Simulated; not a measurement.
# Atoms in Ti₅Ge₃

Ti₅Ge₃ (space group P6₃/mcm, No. 193), a = 7.498 Å and c = 5.147 Å. This is the relaxed structure, by PBEsol.

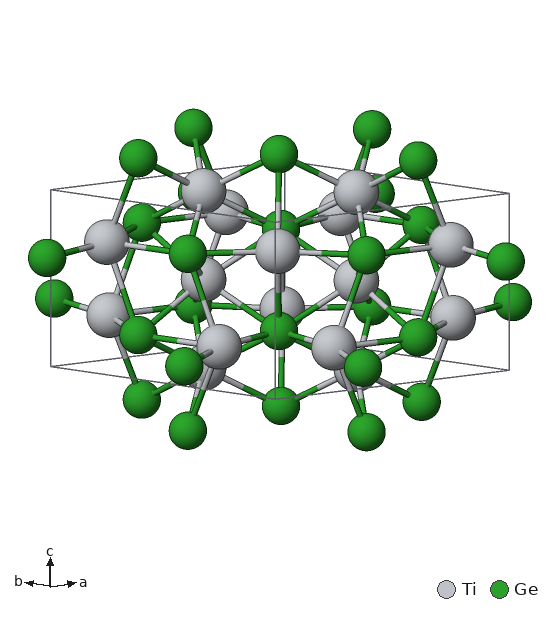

The frame is the conventional cell. Atoms beyond the cell are drawn where they complete the neighbours of those inside.

Of the 10 Ti atoms in the cell, 6 have five Ge neighbours, two at 2.56 Å and three at 2.70–2.78 Å. The other 4 have six Ge neighbours, 2.65 Å away. Each Ge is bound to nine Ti. The bonds link all atoms into one three-dimensional net.

The conventional cell holds 2 formula units in 250.6 Å³, which makes a density of 6.06 g/cm³. The structure is taken as given: this run doesn't tell whether it is the form that the compound takes at room conditions.

Cost of the run (cell relaxation, PBEsol, Ti5Ge3, 16 atoms, k-mesh 6×6×8, cutoff 420 eV): 40 s of wall time on 4 threads of Intel Xeon Platinum 8559C (Emerald Rapids), shared host.
